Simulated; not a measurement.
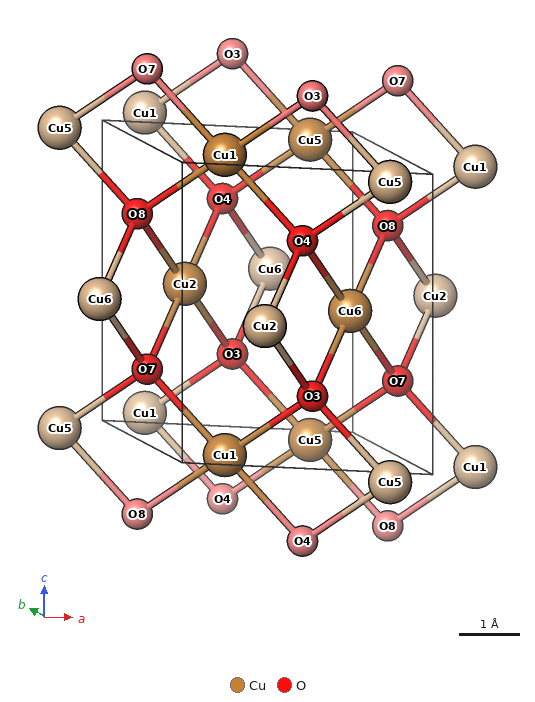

Figure 1. The structure (ball-and-stick view of the cell of the calculation, seen slightly off an axis; neighbours outside the cell are drawn fainter; atoms are numbered from 1 in the order of the input).

Single-point calculation, with input and output: CuO (part 1 of 2)

CuO (C2/c, 8 atoms in the cell), computed with DFT PBE+U, scalar-relativistic, plane waves, PAW, Ueff = 4 eV on Cu d, spin-polarised.

The structure derives from an entry of the Crystallography Open Database. Figures and captions count atoms from 1; the log counts them from 0 in places.

## The input
```yaml
crystal:
  lattice:
    - [4.5930502871, 0.0, 0.069122246]
    - [0.0, 3.4516715604, 0.0]
    - [-0.758931491, 0.0, 5.1028310552]
  atoms:
    - { symbol: Cu, position: [0.25, 0.25, 0.0], spin: 1.0 }
    - { symbol: Cu, position: [0.25, -0.25, 0.5], spin: -1.0 }
    - { symbol: O, position: [0.5, -0.0625232095, 0.25] }
    - { symbol: O, position: [0.5, 0.0625232095, 0.75] }
    - { symbol: Cu, position: [0.75, 0.75, 0.0], spin: -1.0 }
    - { symbol: Cu, position: [0.75, 0.25, 0.5], spin: 1.0 }
    - { symbol: O, position: [1.0, 0.4374767905, 0.25] }
    - { symbol: O, position: [1.0, 0.5625232095, 0.75] }
basis:
  ecutwfc: 420
  ecutrho_ratio: 4
kpoints:
  mp_grid: { grid: [3, 4, 3] }
hamiltonian:
  xc: pbe
  hubbard: { sites: [{ species: Cu, l: d, u_eff: 4.0 }] }
scf:
  occupations: { method: gaussian, width: 0.05 }
output:
  forces: true
  stress: true
  eigenvalues: true
  populations: true
  hubbard: { sites: [{ species: Cu, l: d }] }
magnetization:
  spin_polarized: true
```

Launched with:
```bash
dft run input.yaml --threads 4 --pin off --max-ram 10240MiB --backend cpu --events-out ev --progress --plain --runs-dir out
```

## The program's output
```
Cu: projections on atomic orbitals take those of the free atom [Ne] 3s2 3p6 3d10 4s1, of charge +0.00 (hamiltonian.pseudopotentials.projection_atoms); the dataset's partial waves leave at most 2.0e-6 of an orbital's norm unspanned inside its sphere
O: projections on atomic orbitals take those of the free atom [He] 2s2 2p4, of charge +0.00 (hamiltonian.pseudopotentials.projection_atoms); the dataset's partial waves leave at most 1.9e-8 of an orbital's norm unspanned inside its sphere
Engine: dft, aarch64-unknown-linux-gnu
Pseudopotentials: kind: paw
Pseudopotential: Cu, paw, valence charge 19, recommended cutoff 420 eV (normal), Cu.paw
Pseudopotential: O, paw, valence charge 6, recommended cutoff 420 eV (normal), O.paw
Functional definition: PBE
  parameter kappa = 0.804
  parameter beta = 0.06672455060314922
  exchange = pbe_x(kappa = kappa, mu = beta*pi^2/3)
  correlation = pbe_c(beta = beta)
Crystal: 8 atoms, lattice volume = 81.080 Å³
Basis set: ecut = 420 eV, 1603 PW (Γ), exchange–correlation on 64×48×72 points (8 copies of the dense FFT grid, shifted against one another)
Bands: 63, of which v1, the nominal top of the filled ones, is band 50 counted from 1 (49 counted from 0)
Symmetry: 4 space group operations
Space group: P2/c (ITA 13), of the structure as read, at distance tolerance 4.3e-5 Å
Magnetic group: BNS 13.74 (UNI 81), of the structure as read, at distance tolerance 4.3e-5 Å
k-points: 15 of 36
Non-local potential: Cu, projectors of the file, l = 0: 3, l = 1: 2, l = 2: 3, l = 3: 1
Non-local potential: O, projectors of the file, l = 0: 2, l = 1: 2, l = 2: 1
PAW form: soft (Blöchl's): semilocal exchange-correlation on the pseudo side does not see the compensation charge
PAW one-centre angular grid: Cu, 590 points (default); XC on 64 Gauss nodes
PAW one-centre angular grid: O, 110 points (default); XC on 64 Gauss nodes
Initial density: superposition of atomic densities (chi_scale 0.1, normalization cell, long waves kept (reshape's long-wave potential 0.00 eV rms))
Starting moments: Σ|m| = 4 μB on 4 of 8 sites
Starting magnetic order: antiferromagnet; a translation exchanges its spin sublattices: spin-degenerate at every k-point
Initial wavefunctions: pseudopotential atomic-orbital guess
Functional: x = pbe(κ = 0.804, μ = 0.2195149727645171), c = pbe(β = 0.06672455060314922)
iter 1 solved again at ethr=1.77e-3 eV; its pass at ethr=3.10e-3 eV (dr2=1.77e0 eV) is discarded
SCF iter   1: F=—  HF=-28759.756306 eV  |F-HF|=—  |Δ(HF+E_count)|=         —  Δρ=8.90e-2 (↑8.90e-2 ↓8.90e-2)  dr2=1.79e0  dr2_m=5.12e0  M=0.000 μB ∫|m|=1.093 μB  β_m=0.30  ethr=1.77e-3  ⟨swp⟩=1.9  Hψ=4138  notcnv=0
preconditioner: auto → Kerker (q_TF=auto, 2.825 Å⁻¹)  [metal: Δε(μ)=0.059 eV  Ē_g=13.917 eV  σ=0.050 eV  W_gap=0.50  n_scr=32 (ndim 8)  ℏωp=34.0 eV  f_vac=0.000  D(μ)=6.19/eV (n_scr^D=68)]
spin=Collinear: Kerker preconditioning applied to the charge; magnetization (m = ρ↑ − ρ↓) channel mixes plain (no charge-response kernel on spin).
SCF iter   2: F=—  HF=-28760.174981 eV  |F-HF|=—  |Δ(HF+E_count)|=   4.19e-1  Δρ=5.63e-2 (↑5.63e-2 ↓5.63e-2)  dr2=2.77e-1  dr2_m=2.06e0  M=0.000 μB ∫|m|=1.318 μB  β_m=0.30  ethr=1.77e-3  ⟨swp⟩=2.1  Hψ=1422  notcnv=0
preconditioner: auto → Resta (q_TF=auto, 2.825 Å⁻¹)  ε∞=7.2  [insulator: Δε(μ)=0.081 eV  Ē_g=13.681 eV  σ=0.050 eV  W_gap=0.68  n_scr=32 (ndim 8)  ℏωp=34.0 eV  f_vac=0.000  D(μ)=4.52/eV (n_scr^D=42)  ε∞_Penn≈7.2]
spin=Collinear: Resta preconditioning applied to the charge; magnetization (m = ρ↑ − ρ↓) channel mixes plain (no charge-response kernel on spin).
SCF iter   3: F=—  HF=-28760.651225 eV  |F-HF|=—  |Δ(HF+E_count)|=   4.76e-1  Δρ=3.87e-2 (↑3.87e-2 ↓3.87e-2)  dr2=1.78e-1  dr2_m=9.46e-1  M=0.000 μB ∫|m|=1.390 μB  β_m=0.30  ethr=2.77e-4  ⟨swp⟩=2.0  Hψ=1375  notcnv=0  defer=103
SCF iter   4: F=—  HF=-28761.052459 eV  |F-HF|=—  |Δ(HF+E_count)|=   4.01e-1  Δρ=2.30e-2 (↑2.30e-2 ↓2.30e-2)  dr2=2.32e-2  dr2_m=3.86e-1  M=0.000 μB ∫|m|=1.494 μB  β_m=0.30  ethr=1.78e-4  ⟨swp⟩=2.9  Hψ=1840  notcnv=0  defer=104
SCF iter   5: F=—  HF=-28761.156366 eV  |F-HF|=—  |Δ(HF+E_count)|=   1.04e-1  Δρ=1.44e-2 (↑1.44e-2 ↓1.44e-2)  dr2=4.47e-2  dr2_m=1.41e-1  M=0.000 μB ∫|m|=1.607 μB  β_m=0.30  ethr=2.32e-5  ⟨swp⟩=2.1  Hψ=1287  notcnv=0  defer=104
SCF iter   6: F=—  HF=-28761.211544 eV  |F-HF|=—  |Δ(HF+E_count)|=   5.52e-2  Δρ=1.12e-2 (↑1.12e-2 ↓1.12e-2)  dr2=4.38e-2  dr2_m=7.55e-2  M=0.000 μB ∫|m|=1.613 μB  β_m=0.30  ethr=2.32e-5  ⟨swp⟩=2.1  Hψ=1579  notcnv=0  defer=102
SCF iter   7: F=—  HF=-28761.245995 eV  |F-HF|=—  |Δ(HF+E_count)|=   3.45e-2  Δρ=5.65e-3 (↑5.65e-3 ↓5.65e-3)  dr2=1.64e-3  dr2_m=2.28e-2  M=0.000 μB ∫|m|=1.705 μB  β_m=1.00  ethr=2.32e-5  ⟨swp⟩=2.0  Hψ=1506  notcnv=0  defer=102
SCF iter   8: F=—  HF=-28761.272711 eV  |F-HF|=—  |Δ(HF+E_count)|=   2.67e-2  Δρ=3.19e-3 (↑3.19e-3 ↓3.19e-3)  dr2=2.03e-3  dr2_m=6.90e-3  M=0.000 μB ∫|m|=1.832 μB  β_m=1.00  ethr=1.64e-6  ⟨swp⟩=2.0  Hψ=1593  notcnv=0  defer=102
SCF iter   9: F=—  HF=-28761.298467 eV  |F-HF|=—  |Δ(HF+E_count)|=   2.58e-2  Δρ=4.74e-3 (↑4.74e-3 ↓4.74e-3)  dr2=2.04e-2  dr2_m=1.09e-2  M=0.000 μB ∫|m|=1.974 μB  β_m=1.00  ethr=1.64e-6  ⟨swp⟩=2.1  Hψ=1595  notcnv=0  defer=102
SCF iter  10: F=—  HF=-28761.325046 eV  |F-HF|=—  |Δ(HF+E_count)|=   2.66e-2  Δρ=7.19e-3 (↑7.19e-3 ↓7.19e-3)  dr2=6.15e-2  dr2_m=1.99e-2  M=0.000 μB ∫|m|=2.168 μB  β_m=1.00  ethr=1.64e-6  ⟨swp⟩=2.1  Hψ=1546  notcnv=0  defer=102
SCF iter  11: F=—  HF=-28761.357359 eV  |F-HF|=—  |Δ(HF+E_count)|=   3.23e-2  Δρ=8.84e-3 (↑8.84e-3 ↓8.84e-3)  dr2=1.23e-1  dr2_m=2.07e-2  M=0.000 μB ∫|m|=2.363 μB  β_m=1.00  ethr=1.64e-6  ⟨swp⟩=2.0  Hψ=1678  notcnv=0  defer=102
SCF iter  12: F=—  HF=-28761.411125 eV  |F-HF|=—  |Δ(HF+E_count)|=   5.38e-2  Δρ=1.20e-2 (↑1.20e-2 ↓1.20e-2)  dr2=2.89e-1  dr2_m=2.12e-2  M=0.000 μB ∫|m|=2.549 μB  β_m=1.00  ethr=1.64e-6  ⟨swp⟩=2.0  Hψ=1613  notcnv=0  defer=102
SCF iter  13: F=—  HF=-28761.452278 eV  |F-HF|=—  |Δ(HF+E_count)|=   4.12e-2  Δρ=1.29e-2 (↑1.29e-2 ↓1.29e-2)  dr2=3.86e-1  dr2_m=9.39e-3  M=0.000 μB ∫|m|=2.668 μB  β_m=1.00  ethr=1.64e-6  ⟨swp⟩=2.0  Hψ=1648  notcnv=0  defer=102
SCF iter  14: F=—  HF=-28761.457783 eV  |F-HF|=—  |Δ(HF+E_count)|=   5.50e-3  Δρ=1.08e-2 (↑1.08e-2 ↓1.08e-2)  dr2=2.83e-1  dr2_m=2.59e-3  M=0.000 μB ∫|m|=2.733 μB  β_m=1.00  ethr=1.64e-6  ⟨swp⟩=2.0  Hψ=1724  notcnv=0  defer=102
SCF iter  15: F=—  HF=-28761.574959 eV  |F-HF|=—  |Δ(HF+E_count)|=   1.17e-1  Δρ=1.92e-2 (↑1.92e-2 ↓1.92e-2)  dr2=8.24e-1  dr2_m=2.73e-2  M=0.000 μB ∫|m|=2.930 μB  β_m=1.00  ethr=1.64e-6  ⟨swp⟩=2.7  Hψ=1849  notcnv=0  defer=102
SCF iter  16: F=—  HF=-28761.506252 eV  |F-HF|=—  |Δ(HF+E_count)|=   6.87e-2  Δρ=1.34e-2 (↑1.34e-2 ↓1.34e-2)  dr2=4.53e-1  dr2_m=9.44e-4  M=0.000 μB ∫|m|=2.975 μB  β_m=0.30  ethr=1.64e-6  ⟨swp⟩=2.9  Hψ=1933  notcnv=0  defer=102
Mixer restart at iter 16: flushing history
spin-set hold released at iteration 16 (site moments' squared step at or under half its running peak, from the soft ceiling on): the magnetisation degrees of freedom join the quasi-Newton model from the next iteration; the mixer history was flushed
SCF iter  17: F=—  HF=-28761.455978 eV  |F-HF|=—  |Δ(HF+E_count)|=   5.03e-2  Δρ=4.63e-3 (↑4.63e-3 ↓4.63e-3)  dr2=1.88e-2  dr2_m=8.72e-3  M=0.000 μB ∫|m|=2.851 μB  β_m=0.33  ethr=1.64e-6  ⟨swp⟩=3.0  Hψ=2223  notcnv=0  defer=102
SCF iter  18: F=—  HF=-28761.456218 eV  |F-HF|=—  |Δ(HF+E_count)|=   2.40e-4  Δρ=3.05e-3 (↑3.05e-3 ↓3.05e-3)  dr2=1.52e-2  dr2_m=2.20e-3  M=0.000 μB ∫|m|=2.868 μB  β_m=0.46  ethr=1.64e-6  ⟨swp⟩=2.0  Hψ=1776  notcnv=0  defer=102
SCF iter  19: F=—  HF=-28761.456864 eV  |F-HF|=—  |Δ(HF+E_count)|=   6.45e-4  Δρ=9.42e-4 (↑9.42e-4 ↓9.42e-4)  dr2=8.04e-4  dr2_m=1.72e-4  M=0.000 μB ∫|m|=2.865 μB  β_m=0.56  ethr=1.64e-6  ⟨swp⟩=2.0  Hψ=1595  notcnv=0  defer=102
SCF iter  20: F=—  HF=-28761.457218 eV  |F-HF|=—  |Δ(HF+E_count)|=   3.54e-4  Δρ=4.38e-4 (↑4.38e-4 ↓4.38e-4)  dr2=2.00e-4  dr2_m=2.81e-5  M=0.000 μB ∫|m|=2.866 μB  β_m=0.78  ethr=8.04e-7  ⟨swp⟩=2.0  Hψ=1594  notcnv=0  defer=102
SCF iter  21: F=—  HF=-28761.457394 eV  |F-HF|=—  |Δ(HF+E_count)|=   1.77e-4  Δρ=3.37e-4 (↑3.37e-4 ↓3.37e-4)  dr2=1.32e-4  dr2_m=3.99e-5  M=0.000 μB ∫|m|=2.860 μB  β_m=0.89  ethr=2.00e-7  ⟨swp⟩=2.0  Hψ=1293  notcnv=0  defer=102
SCF iter  22: F=—  HF=-28761.457382 eV  |F-HF|=—  |Δ(HF+E_count)|=   1.21e-5  Δρ=4.03e-5 (↑4.03e-5 ↓4.03e-5)  dr2=8.37e-7  dr2_m=9.03e-7  M=0.000 μB ∫|m|=2.861 μB  β_m=0.94  ethr=1.32e-7  ⟨swp⟩=2.0  Hψ=1217  notcnv=0  defer=102
SCF iter  23: F=—  HF=-28761.457366 eV  |F-HF|=—  |Δ(HF+E_count)|=   1.64e-5  Δρ=2.36e-5 (↑2.36e-5 ↓2.36e-5)  dr2=5.51e-7  dr2_m=2.19e-7  M=0.000 μB ∫|m|=2.860 μB  β_m=0.97  ethr=8.37e-10  ⟨swp⟩=2.1  Hψ=1350  notcnv=0  defer=102
iter 24 did not close the SCF: its close was put off for a magnetic moment that had not settled (scf_convergence_deferred on its scf_iter line)
SCF iter  24: F=-28761.457366 eV  HF=-28761.457366 eV  |F-HF|=3.80e-8  |Δ(HF+E_count)|=   2.42e-7  Δρ=7.54e-6 (↑7.54e-6 ↓7.54e-6)  dr2=7.82e-8  dr2_m=1.95e-8  M=0.000 μB ∫|m|=2.860 μB  β_m=0.99  ethr=1.00e-10  ⟨swp⟩=7.7  Hψ=4207  notcnv=0
SCF iter  25: F=-28761.457366 eV  HF=-28761.457366 eV  |F-HF|=1.82e-10  |Δ(HF+E_count)|=   3.99e-9  Δρ=5.09e-7 (↑5.09e-7 ↓5.09e-7)  dr2=3.32e-10  dr2_m=8.35e-11  M=0.000 μB ∫|m|=2.860 μB  ethr=7.82e-11  ⟨swp⟩=2.0  Hψ=2639  notcnv=0
SCF 1 converged in 25 iterations: F = -28761.457366 eV  dr2 = 3.32e-10
  greatest PAW one-centre occupation: 1.000 electrons in one spin orbital (limit 2), on the Cu atom at site 5 (counted from 0), in its partial waves of l = 0
```

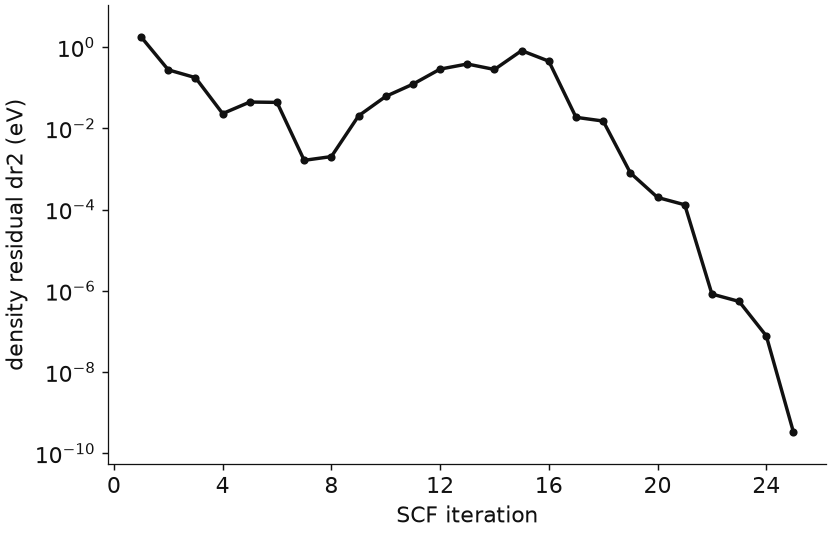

Figure 2. Convergence of the self-consistent field: density residual dr2 against the SCF iteration. The residual falls unevenly and jumps up by a factor of two or more 5 times on the way down.

Time and hardware: the PBE+U single point behind this (8 atoms in its input) needed 4.9 s of wall time on 4 threads of Arm Neoverse V1, with a peak memory of 0.54 GiB. The host was shared, and the program was a development build.
